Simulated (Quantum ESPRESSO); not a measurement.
# How the atoms of TaS₂ vibrate

TaS₂, hexagonal, space group P6₃/mmc (No. 194). Drawn are two of the zone-centre modes. The arrows give direction and relative size of each atom's displacement. Modes computed with LDA in Quantum ESPRESSO by linear response (a plane-wave cutoff of 789 eV and 12 × 12 × 4 k-points), at the computed lattice constants.

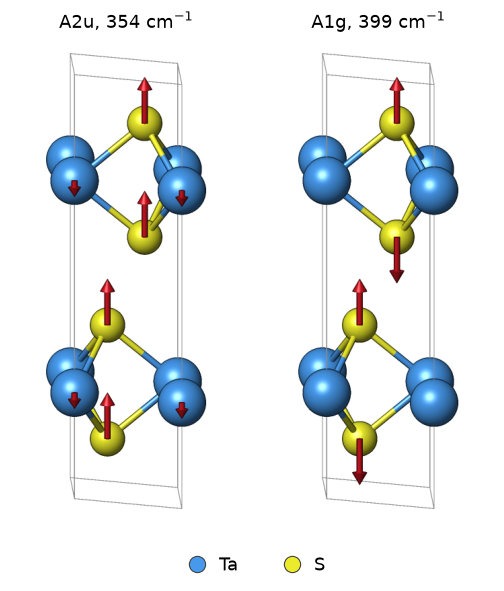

The A2u mode at 354 cm⁻¹: S has 74 % of the kinetic energy. The A1g mode at 399 cm⁻¹: the Ta atoms stay at rest and the S atoms move.

Below a transition temperature real TaS₂ is distorted by a charge-density wave; this is the undistorted cell.

Measured cost of this study's runs, whether or not they are used above (LDA, TaS2, 6 atoms, k-mesh 12×12×4, cutoff 58 Ry), all on 8 MPI ranks of Arm Neoverse V2, shared host:

| program | run | wall time |
| --- | --- | --- |
| Quantum ESPRESSO's pw.x | SCF | 43 s |
| Quantum ESPRESSO's ph.x | phonons by linear response | 20 min |

Each time is that of one step. Some steps read the files of earlier runs, which need not all be listed here.

[This study's Quantum ESPRESSO runs used version 7.5.]
